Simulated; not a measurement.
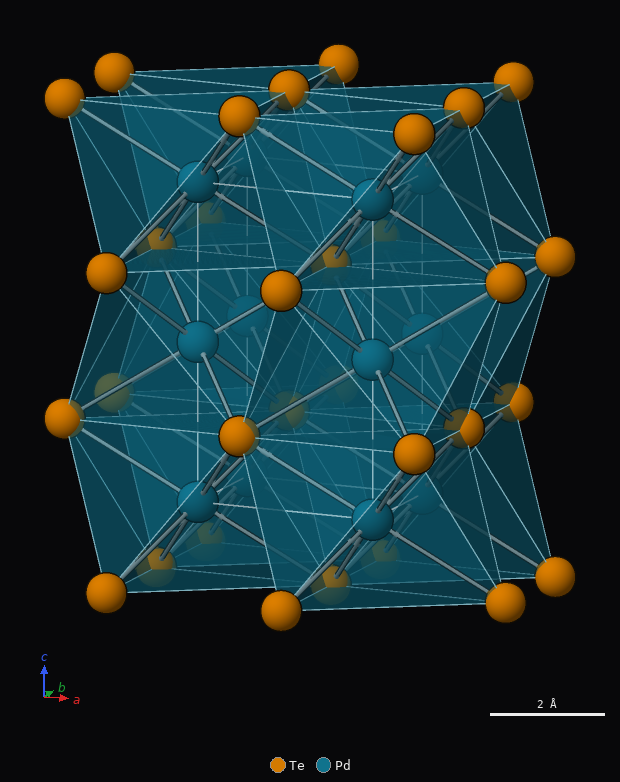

Figure 1. The structure as given in the input (polyhedral view of the cell of the calculation, seen slightly off an axis; polyhedra are completed across the faces of the cell).

**Geometry relaxation of PdTe (part 1 of 2)**

The run: geometry relaxation of PdTe (P6₃/mmc, 4 atoms in the cell). Method and program: DFT PBE, scalar-relativistic, plane waves, PAW, no spin polarisation.

The structure derives from an entry of the Crystallography Open Database. It belongs to a series of runs on one base structure; here: structure reported for this formula (P6_3/mmc, No. 194).

## The input
```yaml
crystal:
  lattice:
    - [4.1520982337, 0.0, 0.0]
    - [-2.0760491169, 3.5958225494, 0.0]
    - [0.0, 0.0, 5.6719]
  atoms:
    - { symbol: Te, position: [0.3333333333, 0.6666666667, 0.25] }
    - { symbol: Te, position: [0.6666666667, 0.3333333333, 0.75] }
    - { symbol: Pd, position: [0.0, 0.0, 0.0] }
    - { symbol: Pd, position: [0.0, 0.0, 0.5] }
basis:
  ecutwfc: 420
kpoints:
  mp_grid: { grid: [6, 6, 4] }
hamiltonian:
  xc: pbe
scf:
  occupations: { method: gaussian, width: 0.1 }
  lower_state_search: "off"
output:
  forces: true
  stress: true
  eigenvalues: true
relax:
  adjacent_minimum: "off"
  f_tol: 0.04
  max_steps: 70
  cell: { stress_tol: 0.4 }
```

Command:
```bash
dft run input.yaml --threads 1 --pin off --max-ram 2560MiB --backend cpu --events-out ev --progress --plain --runs-dir out
```

## The program's output
```
Engine: dft, aarch64-unknown-linux-gnu
Pseudopotentials: kind: paw
Pseudopotential: Te, paw, valence charge 16, recommended cutoff 420 eV (normal), Te.paw
Pseudopotential: Pd, paw, valence charge 18, recommended cutoff 420 eV (normal), Pd.paw
Functional definition: PBE
  parameter kappa = 0.804
  parameter beta = 0.06672455060314922
  exchange = pbe_x(kappa = kappa, mu = beta*pi^2/3)
  correlation = pbe_c(beta = beta)
Crystal: 4 atoms, lattice volume = 84.683 Å³
Basis set: ecut = 420 eV, 1645 PW (Γ), exchange–correlation on 60×60×80 points (8 copies of the dense FFT grid, shifted against one another)
Bands: 41, of which v1, the nominal top of the filled ones, is band 34 counted from 1 (33 counted from 0)
Symmetry: 24 space group operations
Space group: P63/mmc (ITA 194), of the structure as read, at distance tolerance 4.4e-5 Å
k-points: 21 of 144
Non-local potential: Te, projectors of the file, l = 0: 2, l = 1: 2, l = 2: 2, l = 3: 2
Non-local potential: Pd, projectors of the file, l = 0: 2, l = 1: 2, l = 2: 2, l = 3: 1
PAW form: soft (Blöchl's): semilocal exchange-correlation on the pseudo side does not see the compensation charge
PAW one-centre angular grid: Te, 590 points (default); XC on 64 Gauss nodes
PAW one-centre angular grid: Pd, 590 points (default); XC on 64 Gauss nodes
Initial density: superposition of atomic densities (neutral atoms: chi_scale 0, normalization atom), corrected by the library's trained network
Initial wavefunctions: pseudopotential atomic-orbital guess
Functional: x = pbe(κ = 0.804, μ = 0.2195149727645171), c = pbe(β = 0.06672455060314922)
SCF iter   1: F=—  HF=-27906.948581 eV  |F-HF|=—  |Δ(HF+E_count)|=         —  Δρ=3.43e-3  dr2=9.16e-3  ethr=1.77e-3  ⟨swp⟩=6.8  Hψ=3494  notcnv=0  defer=9
preconditioner: auto → LDOS  [metal: Δε(μ)=0.090 eV  Ē_g=8.689 eV  σ=0.100 eV  W_gap=0.46  n_scr=22 (ndim 8)  ℏωp=22.8 eV  f_vac=0.021  D(μ)=4.57/eV (n_scr^D=40)  β→1.0]
SCF iter   2: F=—  HF=-27906.948230 eV  |F-HF|=—  |Δ(HF+E_count)|=   3.51e-4  Δρ=8.89e-4  dr2=8.94e-4  ethr=1.35e-5  ⟨swp⟩=2.0  Hψ=1361  notcnv=0  defer=10
SCF iter   3: F=—  HF=-27906.948151 eV  |F-HF|=—  |Δ(HF+E_count)|=   7.88e-5  Δρ=7.34e-4  dr2=5.29e-4  ethr=1.31e-6  ⟨swp⟩=2.1  Hψ=1485  notcnv=0  defer=10
SCF iter   4: F=—  HF=-27906.948050 eV  |F-HF|=—  |Δ(HF+E_count)|=   1.01e-4  Δρ=1.69e-4  dr2=2.71e-5  ethr=7.78e-7  ⟨swp⟩=2.0  Hψ=1072  notcnv=0  defer=10
SCF iter   5: F=—  HF=-27906.948047 eV  |F-HF|=—  |Δ(HF+E_count)|=   2.48e-6  Δρ=3.48e-5  dr2=9.16e-7  ethr=3.98e-8  ⟨swp⟩=2.6  Hψ=1369  notcnv=0  defer=10
SCF iter   6: F=-27906.948047 eV  HF=-27906.948047 eV  |F-HF|=7.31e-10  |Δ(HF+E_count)|=   3.69e-7  Δρ=7.58e-6  dr2=3.31e-8  ethr=1.47e-10  ⟨swp⟩=10.1  Hψ=3997  notcnv=0
SCF 1 converged in 6 iterations: F = -27906.948047 eV  dr2 = 3.31e-8
  greatest PAW one-centre occupation: 0.999 electrons in one spin orbital (limit 2), on the Pd atom at site 3 (counted from 0), in its partial waves of l = 0
relax step   1: F+E_penalty+E_count = -27906.94804741 eV  Δ(F+E_penalty+E_count) = +0.000e0 eV  max|allowed force component| = 4.626e-18 eV/Å  Δτ_max = 0.0000 Å  P = +4.495 GPa  Ω = 84.683 Å³  (6 SCF iters, dr2 threshold 1.00e-7 eV, accepted)
Crystal: 4 atoms, lattice volume = 93.951 Å³
Basis set: ecut = 420 eV, 1813 PW (Γ), exchange–correlation on 60×60×80 points (8 copies of the dense FFT grid, shifted against one another)
Initial density: handed on by an earlier stage of this run
Initial wavefunctions: those handed on with the density
iter 1 solved again at ethr=3.49e-4 eV; its pass at ethr=3.10e-3 eV (dr2=2.37e-1 eV) is discarded
SCF iter   1: F=—  HF=-27906.940708 eV  |F-HF|=—  |Δ(HF+E_count)|=         —  Δρ=1.17e-2  dr2=2.43e-1  ethr=3.49e-4  ⟨swp⟩=1.3  Hψ=3972  notcnv=0
preconditioner: auto → LDOS  [metal: Δε(μ)=0.008 eV  Ē_g=8.149 eV  σ=0.100 eV  W_gap=0.05  n_scr=22 (ndim 8)  ℏωp=21.7 eV  f_vac=0.034  D(μ)=5.71/eV (n_scr^D=54)  β→1.0]
SCF iter   2: F=—  HF=-27906.903107 eV  |F-HF|=—  |Δ(HF+E_count)|=   3.76e-2  Δρ=4.95e-3  dr2=4.06e-2  ethr=3.49e-4  ⟨swp⟩=2.0  Hψ=951  notcnv=0
SCF iter   3: F=—  HF=-27906.899225 eV  |F-HF|=—  |Δ(HF+E_count)|=   3.88e-3  Δρ=3.32e-3  dr2=1.21e-2  ethr=5.97e-5  ⟨swp⟩=2.2  Hψ=1379  notcnv=0
SCF iter   4: F=—  HF=-27906.897162 eV  |F-HF|=—  |Δ(HF+E_count)|=   2.06e-3  Δρ=6.05e-4  dr2=3.27e-4  ethr=1.78e-5  ⟨swp⟩=2.0  Hψ=1123  notcnv=0
SCF iter   5: F=—  HF=-27906.897046 eV  |F-HF|=—  |Δ(HF+E_count)|=   1.16e-4  Δρ=1.26e-4  dr2=7.87e-6  ethr=4.80e-7  ⟨swp⟩=3.0  Hψ=1604  notcnv=0
SCF iter   6: F=—  HF=-27906.897051 eV  |F-HF|=—  |Δ(HF+E_count)|=   5.13e-6  Δρ=3.40e-5  dr2=1.05e-6  ethr=1.16e-8  ⟨swp⟩=2.0  Hψ=1390  notcnv=0
SCF iter   7: F=-27906.897051 eV  HF=-27906.897051 eV  |F-HF|=3.10e-9  |Δ(HF+E_count)|=   4.25e-8  Δρ=6.19e-6  dr2=3.16e-8  ethr=5.88e-10  ⟨swp⟩=7.9  Hψ=3711  notcnv=0
SCF 2 converged in 7 iterations: F = -27906.897051 eV  dr2 = 3.16e-8
relax step   2: F+E_penalty+E_count = -27906.89705094 eV  Δ(F+E_penalty+E_count) = +5.100e-2 eV  max|allowed force component| = 4.698e-18 eV/Å  Δτ_max = 0.0000 Å  P = -5.125 GPa  Ω = 93.951 Å³  energy of the carried Pulay correction = -2.839e-3 eV  (7 SCF iters, dr2 threshold 4.00e-7 eV, rejected (line search))
Crystal: 4 atoms, lattice volume = 88.776 Å³
Basis set: ecut = 420 eV, 1693 PW (Γ), exchange–correlation on 60×60×80 points (8 copies of the dense FFT grid, shifted against one another)
iter 1 solved again at ethr=8.78e-5 eV; its pass at ethr=3.10e-3 eV (dr2=5.97e-2 eV) is discarded
SCF iter   1: F=—  HF=-27907.006091 eV  |F-HF|=—  |Δ(HF+E_count)|=         —  Δρ=6.18e-3  dr2=6.11e-2  ethr=8.78e-5  ⟨swp⟩=1.2  Hψ=4060  notcnv=0
preconditioner: auto → LDOS  [metal: Δε(μ)=0.038 eV  Ē_g=8.389 eV  σ=0.100 eV  W_gap=0.21  n_scr=22 (ndim 8)  ℏωp=22.3 eV  f_vac=0.022  D(μ)=5.13/eV (n_scr^D=52)  β→1.0]
SCF iter   2: F=—  HF=-27906.996394 eV  |F-HF|=—  |Δ(HF+E_count)|=   9.70e-3  Δρ=2.50e-3  dr2=8.92e-3  ethr=8.78e-5  ⟨swp⟩=1.9  Hψ=896  notcnv=0
SCF iter   3: F=—  HF=-27906.995493 eV  |F-HF|=—  |Δ(HF+E_count)|=   9.01e-4  Δρ=1.80e-3  dr2=3.29e-3  ethr=1.31e-5  ⟨swp⟩=2.3  Hψ=1303  notcnv=0
SCF iter   4: F=—  HF=-27906.994883 eV  |F-HF|=—  |Δ(HF+E_count)|=   6.10e-4  Δρ=2.59e-4  dr2=6.59e-5  ethr=4.83e-6  ⟨swp⟩=2.0  Hψ=1113  notcnv=0
SCF iter   5: F=—  HF=-27906.994871 eV  |F-HF|=—  |Δ(HF+E_count)|=   1.18e-5  Δρ=5.88e-5  dr2=1.41e-6  ethr=9.69e-8  ⟨swp⟩=3.0  Hψ=1576  notcnv=0
SCF iter   6: F=—  HF=-27906.994871 eV  |F-HF|=—  |Δ(HF+E_count)|=   2.46e-7  Δρ=1.60e-5  dr2=2.08e-7  ethr=2.07e-9  ⟨swp⟩=2.0  Hψ=1455  notcnv=0
SCF iter   7: F=—  HF=-27906.994871 eV  |F-HF|=—  |Δ(HF+E_count)|=   2.49e-9  Δρ=2.63e-6  dr2=4.96e-9  ethr=3.06e-10  ⟨swp⟩=2.0  Hψ=1407  notcnv=0
SCF iter   8: F=-27906.994871 eV  HF=-27906.994871 eV  |F-HF|=2.76e-10  |Δ(HF+E_count)|=   2.49e-9  Δρ=7.98e-7  dr2=4.85e-10  ethr=3.76e-12  ⟨swp⟩=5.3  Hψ=3153  notcnv=0
SCF 3 converged in 8 iterations: F = -27906.994871 eV  dr2 = 4.85e-10
relax step   3: F+E_penalty+E_count = -27906.99487098 eV  Δ(F+E_penalty+E_count) = -4.682e-2 eV  max|allowed force component| = 2.891e-18 eV/Å  Δτ_max = 0.0000 Å  P = -0.516 GPa  Ω = 88.776 Å³  energy of the carried Pulay correction = -1.291e-3 eV  (8 SCF iters, accepted)
Crystal: 4 atoms, lattice volume = 88.306 Å³
iter 1 solved again at ethr=6.41e-7 eV; its pass at ethr=3.10e-3 eV (dr2=4.36e-4 eV) is discarded
SCF iter   1: F=—  HF=-27906.995919 eV  |F-HF|=—  |Δ(HF+E_count)|=         —  Δρ=5.91e-4  dr2=5.65e-4  ethr=6.41e-7  ⟨swp⟩=2.0  Hψ=3744  notcnv=0
preconditioner: auto → LDOS  [metal: Δε(μ)=0.033 eV  Ē_g=8.432 eV  σ=0.100 eV  W_gap=0.18  n_scr=22 (ndim 8)  ℏωp=22.4 eV  f_vac=0.023  D(μ)=5.16/eV (n_scr^D=52)  β→1.0]
SCF iter   2: F=—  HF=-27906.995839 eV  |F-HF|=—  |Δ(HF+E_count)|=   8.00e-5  Δρ=2.42e-4  dr2=8.36e-5  ethr=6.41e-7  ⟨swp⟩=2.0  Hψ=943  notcnv=0
SCF iter   3: F=—  HF=-27906.995809 eV  |F-HF|=—  |Δ(HF+E_count)|=   3.01e-5  Δρ=1.86e-4  dr2=3.41e-5  ethr=1.23e-7  ⟨swp⟩=2.4  Hψ=1340  notcnv=0
SCF iter   4: F=—  HF=-27906.995803 eV  |F-HF|=—  |Δ(HF+E_count)|=   6.44e-6  Δρ=2.58e-5  dr2=6.65e-7  ethr=5.01e-8  ⟨swp⟩=2.0  Hψ=1117  notcnv=0
SCF iter   5: F=-27906.995802 eV  HF=-27906.995802 eV  |F-HF|=7.74e-9  |Δ(HF+E_count)|=   1.60e-7  Δρ=5.63e-6  dr2=1.26e-8  ethr=5.88e-10  ⟨swp⟩=6.1  Hψ=3472  notcnv=0
SCF 4 converged in 5 iterations: F = -27906.995802 eV  dr2 = 1.26e-8
relax step   4: F+E_penalty+E_count = -27906.99580236 eV  Δ(F+E_penalty+E_count) = -9.314e-4 eV  max|allowed force component| = 3.469e-18 eV/Å  Δτ_max = 0.0000 Å  P = -0.010 GPa  Ω = 88.306 Å³  energy of the carried Pulay correction = -1.146e-3 eV  (5 SCF iters, dr2 threshold 4.00e-7 eV, accepted)
Initial wavefunctions: pseudopotential atomic-orbital guess (no wavefunctions were taken with the density)
iter 1 solved again at ethr=2.60e-8 eV; its pass at ethr=3.10e-3 eV (dr2=1.77e-5 eV) is discarded
SCF iter   1: F=—  HF=-27906.996111 eV  |F-HF|=—  |Δ(HF+E_count)|=         —  Δρ=2.84e-4  dr2=2.12e-6  ethr=2.60e-8  ⟨swp⟩=4.0  Hψ=6113  notcnv=0
preconditioner: auto → LDOS  [metal: Δε(μ)=0.034 eV  Ē_g=8.436 eV  σ=0.100 eV  W_gap=0.18  n_scr=22 (ndim 8)  ℏωp=22.4 eV  f_vac=0.023  D(μ)=5.17/eV (n_scr^D=52)  β→1.0]
SCF iter   2: F=—  HF=-27906.996777 eV  |F-HF|=—  |Δ(HF+E_count)|=   6.66e-4  Δρ=2.64e-5  dr2=3.96e-7  ethr=3.12e-9  ⟨swp⟩=2.0  Hψ=1576  notcnv=0
SCF iter   3: F=—  HF=-27906.996777 eV  |F-HF|=—  |Δ(HF+E_count)|=   3.02e-7  Δρ=9.03e-6  dr2=4.13e-8  ethr=5.82e-10  ⟨swp⟩=2.0  Hψ=1576  notcnv=0
SCF iter   4: F=-27906.996777 eV  HF=-27906.996777 eV  |F-HF|=3.52e-9  |Δ(HF+E_count)|=   1.16e-7  Δρ=1.51e-6  dr2=1.84e-9  ethr=3.76e-12  ⟨swp⟩=4.6  Hψ=4334  notcnv=0
SCF 5 converged in 4 iterations: F = -27906.996777 eV  dr2 = 1.84e-9
  greatest PAW one-centre occupation: 0.999 electrons in one spin orbital (limit 2), on the Pd atom at site 2 (counted from 0), in its partial waves of l = 0
relax step   5: F+E_penalty+E_count = -27906.99677693 eV  Δ(F+E_penalty+E_count) = -9.746e-4 eV  max|allowed force component| = 5.782e-18 eV/Å  Δτ_max = 0.0000 Å  P = -0.024 GPa  Ω = 88.306 Å³  stress off target by 2.59e-2 GPa  SCF on the basis re-selected at this cell (its energy is not comparable with the rows above)  (4 SCF iters)
```

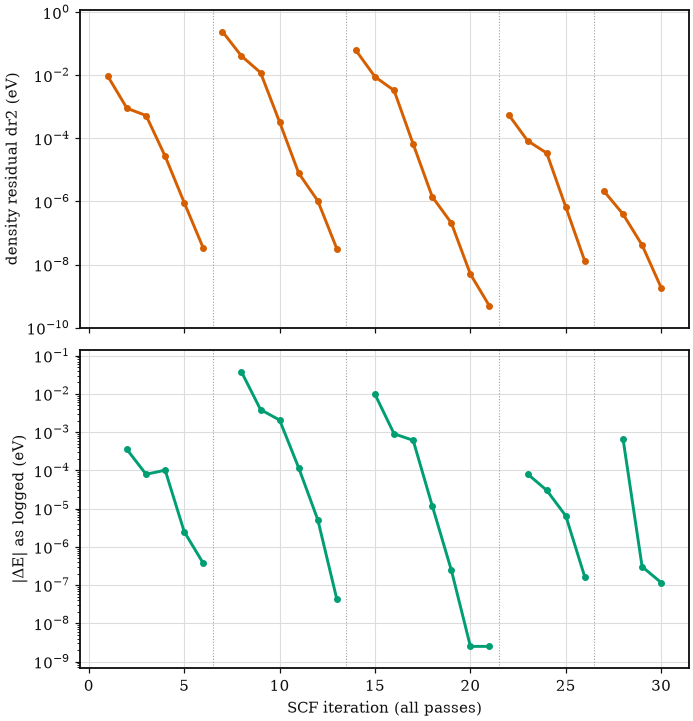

Figure 2. Convergence of the self-consistent field: density residual dr2 and size of the energy change against the SCF iteration. The dotted lines part the SCF passes of the relaxation: geometry steps, rejected trials and re-solves on a re-selected basis. The 5 passes take 4 to 8 iterations each, 30 in all.

Time and hardware: the PBE cell relaxation behind this (4 atoms in its input) took 22 s of wall time on one thread of Arm Neoverse V1, with a peak memory of 0.38 GiB. The host was shared, so the time is rough. The program was a development build.
